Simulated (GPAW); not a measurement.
## MgSe (F-43m): changed settings of a GW run in GPAW

Aim: change inputs of a GW run on MgSe (F-43m) and see what moves.

Main program and level: GPAW 26.7.0; LDA and many-body steps on it, plane waves.

## Step 1: Set-up

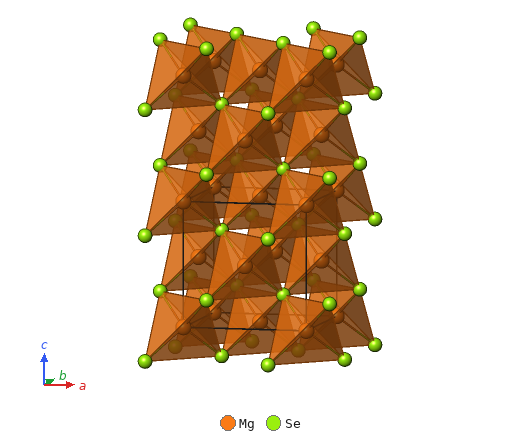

The cell as given, slightly off an axis (magnesium orange, selenium green). 1×1×2 cells are drawn. This picture shows the conventional cell, with its axes. Some periodic images of atoms are drawn too.

Coordinates:

```cif
data_structure
_symmetry_space_group_name_H-M 'P 1'
_symmetry_Int_Tables_number 1
_cell_length_a 4.1987
_cell_length_b 4.1987
_cell_length_c 4.1987
_cell_angle_alpha 60.000
_cell_angle_beta 60.000
_cell_angle_gamma 60.000
_cell_volume 52.34
loop_
_atom_site_label
_atom_site_type_symbol
_atom_site_fract_x
_atom_site_fract_y
_atom_site_fract_z
_atom_site_occupancy
Mg1 Mg 0.00000 0.00000 0.00000 1
Se2 Se 0.25000 0.25000 0.25000 1
```

The cell and positions are those that the Materials Project relaxed with its own functionals (PBE, PBE+U or r2SCAN), kept fixed. This is not the form that MgSe usually takes at ambient conditions.

## Step 2: Base

This step: GPAW 26.7.0; G0W0 on LDA, plane waves, PAW.

G0W0 replaces the xc potential by the self-energy, built once from these orbitals. Only a window of levels is corrected, while the sums run over the empty bands that the input names.

The input, run.py:

```python
import json
import numpy as np
from gpaw.mpi import world
from gpaw.response.g0w0 import G0W0

gw = G0W0('full.gpw',
    filename='gw',
    kpts=[0],
    bands=(6, 10),
    ecut=75,
    nbands=77,
    integrate_gamma='WS',
    ppa=True)
gw.calculate()
res = {mode: {k: v for k, v in r.items() if k != 'sigma_eskwn'}
       for mode, r in gw.all_results.items()}

if world.rank == 0:
    with open('result.json', 'w') as f:
        json.dump(res, f, default=lambda x: x.tolist())
```

Command:

```sh
> mpirun -n 4 gpaw python run.py
```

Numbers of over 12 decimals in the logs are rounded to 6 here.

What it wrote:

```text
Using integrator: PointIntegrator
FrequencyGridDescriptor(from 0.000+0.000j to 0.000+27.211j eV, 2 points)
Nonperiodic BCs:  [False False False]
Using integrator: PointIntegrator
FrequencyGridDescriptor(from 0.000+0.000j to 0.000+27.211j eV, 2 points)
Nonperiodic BCs:  [False False False]
  ___  _ _ _
 |   || | | |
 | | || | | |
 |__ ||_____|
 |___|

BZ k-points: Symmetries present (total): 24

  [... matrices ...]
64 k-points: 4 x 4 x 4 Monkhorst-Pack grid + [1/8,1/8,1/8]
8 k-points in the irreducible part of the Brillouin zone
       k-points in crystal coordinates                weights
   0:     0.00000000    0.00000000    0.00000000          1/64
   1:     0.25000000    0.25000000    0.00000000          6/64
   2:     0.25000000    0.25000000    0.25000000          8/64
   3:     0.50000000    0.25000000   -0.25000000          6/64
   4:     0.50000000    0.25000000    0.25000000         12/64
   5:     0.50000000    0.50000000    0.00000000          3/64
   6:     0.50000000    0.50000000    0.25000000         24/64
   7:     0.50000000    0.50000000    0.50000000          4/64

Distributing spins, k-points and bands (1 x 1 x 4) over 4 processes
Number of blocks: 1

Quasi particle states:
k-points (IBZ indices): [0]
Band range: (6, 10)
  [... matrices ...]
Computational parameters:
Plane wave cut-off: 75 eV
Number of bands: 77
Coulomb cutoff: None
Broadening: 0.1 eV

fxc modes: GW
Kernel: RPA
Using Godby-Needs plasmon-pole approximation:
  Fitting energy: i*E0, E0 = 1.000 Hartree
Summing all q:

Calculating screened Coulomb potential
No Coulomb truncation
FrequencyGridDescriptor(from 0.000+0.000j to 0.000+27.211j eV, 2 points)
Removing empty qpoint cache files...

Calculating chi0 body with:
    Ground state adapter containing:
    Number of spins: 1
    Number of kpoints: 64
    Number of irreducible kpoints: 8
    Number of completely occupied states: 8
    Number of partially occupied states: 8
    Occupied states memory: 1.130493 M / cpu

    Linear response parametrization:
    q_c: [0.0, 0.0, 0.0]
    Number of frequency points: 2
    Planewave cutoff: 75.0
    Number of bands: 77
    Number of planewaves: 65
    Broadening (eta): 1e-06
    comm.size: 4
    kncomm.size: 4
    blockcomm.size: 1

    Memory estimate of potentially large arrays:
        chi0_wGG: 0.128937 M / cpu
Integrating chi0 body.

Symmetries of q_c:
    Direct symmetries (Uq -> q): 24
    Indirect symmetries (TUq -> q): 24
In total 48 allowed symmetries.

  [... matrices ...]
8 groups of equivalent kpoints. 87.5% reduction.

Integral kind: response function
Integrating chi0 head and wings.

Symmetries of q_c:
    Direct symmetries (Uq -> q): 24
    Indirect symmetries (TUq -> q): 24
In total 48 allowed symmetries.

  [... matrices ...]
8 groups of equivalent kpoints. 87.5% reduction.

Integral kind: response function wings

Calculating chi0 body with:
    Ground state adapter containing:
    Number of spins: 1
    Number of kpoints: 64
    Number of irreducible kpoints: 8
    Number of completely occupied states: 8
    Number of partially occupied states: 8
    Occupied states memory: 1.130493 M / cpu

    Linear response parametrization:
[... the further q-points ...]

Results:
f:      Occupation numbers
eps:     KS-eigenvalues [eV]
vxc:     KS vxc [eV]
exx:     Exact exchange [eV]
sigma:   Self-energies [eV]
dsigma:  Self-energy derivatives
Z:       Renormalization factors
qp:      QP-energies [eV]

k-point 0 (0): (0.000, 0.000, 0.000)                GW
band       f     eps     vxc     exx   sigma  dsigma       Z      qp
                                                                   GW
   6   1.000   1.786 -14.868 -17.469   1.841  -0.264   0.791   1.185
   7   1.000   1.786 -14.868 -17.469   1.841  -0.264   0.791   1.185
   8   0.000   4.198 -11.057  -6.891  -3.146  -0.220   0.820   5.035
   9   0.000   8.802 -10.300  -5.319  -3.908  -0.239   0.807   9.669
```

Elapsed: 10 s, on 4 MPI ranks of Arm Neoverse V2, shared host; peak memory 1.1 GiB; 41 s of CPU time.

This step gave:

- G0W0 gap on the points computed: 3.849 eV
- least direct G0W0 gap on the computed points: 3.849 eV
- Z at the valence top: 0.7912
- Z at the conduction bottom: 0.8198
- starting gap on the mesh: 2.412 eV
- k of the valence top: 0, 0, 0
- k of the conduction bottom: 0, 0, 0

The gap on the mesh goes from 2.41 eV to 3.85 eV, a correction of +1.44 eV.

## Step 3: Treatment of q = 0

run.py: that of step 2 with these lines changed.

```diff
@@ -9,5 +9,5 @@
     bands=(6, 10),
-    ecut=75,
-    nbands=77,
-    integrate_gamma='WS',
+    ecut=100,
+    nbands=118,
+    integrate_gamma='reciprocal',
     ppa=True)
```

Command:

```sh
> mpirun -n 4 gpaw python run.py
```

What it wrote:

```text
Using integrator: PointIntegrator
FrequencyGridDescriptor(from 0.000+0.000j to 0.000+27.211j eV, 2 points)
Nonperiodic BCs:  [False False False]
Using integrator: PointIntegrator
FrequencyGridDescriptor(from 0.000+0.000j to 0.000+27.211j eV, 2 points)
Nonperiodic BCs:  [False False False]
  ___  _ _ _
 |   || | | |
 | | || | | |
 |__ ||_____|
 |___|

BZ k-points: Symmetries present (total): 24

  [... matrices ...]
64 k-points: 4 x 4 x 4 Monkhorst-Pack grid + [1/8,1/8,1/8]
8 k-points in the irreducible part of the Brillouin zone
       k-points in crystal coordinates                weights
   0:     0.00000000    0.00000000    0.00000000          1/64
   1:     0.25000000    0.25000000    0.00000000          6/64
   2:     0.25000000    0.25000000    0.25000000          8/64
[...]
6:     0.50000000    0.50000000    0.25000000         24/64
   7:     0.50000000    0.50000000    0.50000000          4/64

Distributing spins, k-points and bands (1 x 1 x 4) over 4 processes
Number of blocks: 1

Quasi particle states:
k-points (IBZ indices): [0]
Band range: (6, 10)
  [... matrices ...]
Computational parameters:
Plane wave cut-off: 100 eV
Number of bands: 118
Coulomb cutoff: None
Broadening: 0.1 eV

fxc modes: GW
Kernel: RPA
Using Godby-Needs plasmon-pole approximation:
  Fitting energy: i*E0, E0 = 1.000 Hartree
Summing all q:

Calculating screened Coulomb potential
No Coulomb truncation
FrequencyGridDescriptor(from 0.000+0.000j to 0.000+27.211j eV, 2 points)
Removing empty qpoint cache files...

Calculating chi0 body with:
    Ground state adapter containing:
    Number of spins: 1
    Number of kpoints: 64
    Number of irreducible kpoints: 8
    Number of completely occupied states: 8
    Number of partially occupied states: 8
    Occupied states memory: 1.130493 M / cpu

    Linear response parametrization:
    q_c: [0.0, 0.0, 0.0]
    Number of frequency points: 2
    Planewave cutoff: 100.0
    Number of bands: 118
    Number of planewaves: 113
    Broadening (eta): 1e-06
    comm.size: 4
    kncomm.size: 4
    blockcomm.size: 1

    Memory estimate of potentially large arrays:
        chi0_wGG: 0.389679 M / cpu
Integrating chi0 body.

Symmetries of q_c:
    Direct symmetries (Uq -> q): 24
    Indirect symmetries (TUq -> q): 24
In total 48 allowed symmetries.

  [... matrices ...]
8 groups of equivalent kpoints. 87.5% reduction.

Integral kind: response function
Integrating chi0 head and wings.

Symmetries of q_c:
    Direct symmetries (Uq -> q): 24
    Indirect symmetries (TUq -> q): 24
In total 48 allowed symmetries.

  [... matrices ...]
8 groups of equivalent kpoints. 87.5% reduction.

Integral kind: response function wings

Calculating chi0 body with:
    Ground state adapter containing:
    Number of spins: 1
    Number of kpoints: 64
    Number of irreducible kpoints: 8
    Number of completely occupied states: 8
    Number of partially occupied states: 8
    Occupied states memory: 1.130493 M / cpu

    Linear response parametrization:
[... the further q-points ...]

Results:
f:      Occupation numbers
eps:     KS-eigenvalues [eV]
vxc:     KS vxc [eV]
exx:     Exact exchange [eV]
sigma:   Self-energies [eV]
dsigma:  Self-energy derivatives
Z:       Renormalization factors
qp:      QP-energies [eV]

k-point 0 (0): (0.000, 0.000, 0.000)                GW
band       f     eps     vxc     exx   sigma  dsigma       Z      qp
                                                                   GW
   6   1.000   1.786 -14.868 -17.469   1.487  -0.253   0.798   0.898
   7   1.000   1.786 -14.868 -17.469   1.487  -0.253   0.798   0.898
   8   0.000   4.198 -11.057  -6.891  -3.076  -0.209   0.827   5.100
   9   0.000   8.802 -10.300  -5.319  -3.781  -0.226   0.816   9.782
```

The job ended after 16 s (4 MPI ranks; peak memory 1.1 GiB; 63 s of CPU time).

Numbers from this step:

```yaml
g0w0_gap_on_the_points_computed: 4.203 eV
least_direct_g0w0_gap_on_the_computed_points: 4.203 eV
z_at_the_valence_top: 0.7979
z_at_the_conduction_bottom: 0.8274
starting_gap_on_the_mesh: 2.412 eV
k_of_the_valence_top: 0, 0, 0
k_of_the_conduction_bottom: 0, 0, 0
```

Against G0W0 in GPAW (4×4×4 mesh, 77 bands, screening to 75 eV, Godby-Needs plasmon pole), the gap moves by +0.353 eV.

## Step 4: Correction for sheets without truncation

run.py: that of step 3 with these lines changed.

```diff
@@ -11,4 +11,5 @@
     nbands=118,
-    integrate_gamma='reciprocal',
-    ppa=True)
+    integrate_gamma='sphere',
+    ppa=True,
+    q0_correction=True)
 gw.calculate()
```

Command:

```sh
> mpirun -n 4 gpaw python run.py
```

What it wrote:

```text
Using integrator: PointIntegrator
FrequencyGridDescriptor(from 0.000+0.000j to 0.000+27.211j eV, 2 points)
Nonperiodic BCs:  [False False False]
Using integrator: PointIntegrator
FrequencyGridDescriptor(from 0.000+0.000j to 0.000+27.211j eV, 2 points)
Nonperiodic BCs:  [False False False]

--- the script ended with ---
AssertionError
```

Run time: 12 s. Hardware: 4 MPI ranks; peak memory 0.54 GiB.

The run stopped with an error after 12 s.

The fault put into this input: correction for sheets without truncation.

## Step 5: The runs together

Times are wall times on 4 MPI ranks of Arm Neoverse V2, shared host, good to a factor of about two.

```
               run   mesh  bands  screening cutoff (eV)  DFT gap (eV)  gap on the mesh (eV)  direct (eV)  time
              base  4×4×4     77                     75         2.412                 3.849        3.849  10 s
treatment of q = 0  4×4×4    118                    100         2.412                 4.203        4.203  16 s
```

## Step 6: Outcome

| Item | Value |
| --- | --- |
| base | 3.849 eV |
| treatment of q = 0 | 4.203 eV |
| known limits | not at the basis limit; no spin-orbit coupling; coarse k mesh |

**Reading.** Treatment of q = 0: +0.353 eV against base (keys changed: ecut_chi, nbands and integrate_gamma; the shift is their joint effect). Bands and cutoff are finite, so the gap is not at the basis limit. The miss can reach some tenths of an eV and take either sign; the mesh is an error of its own. These stock PAW sets were not made for GW; the filled d or f shell of Se lies in the frozen core, which bears on start and correction. In the G0W0 runs levels were corrected at 1 k point alone, so a gap called «on the mesh» is the least over those, and an edge elsewhere would be missed. The 4×4×4 mesh is coarse for this cell, which bears on the long-range parts of exchange and screening. The many-body steps are scalar-relativistic: spin-orbit coupling is not in them.

[Paths, hosts, dates, memory and timing lines, banners, echoed tables and standing remarks are left out of the program output.]

[Logs are printed without paths, hosts, clocks, repeated set-up lines and the standing remarks that a program may print on its own settings, such as how far it seeks lower states.]

[Runs of the session that timed out or met a known fault of the program may be left out.]

[Hosts, paths, dates, database ids (printed as entryN), source tags and the programs' standing remarks are cut or masked in the printed files.]
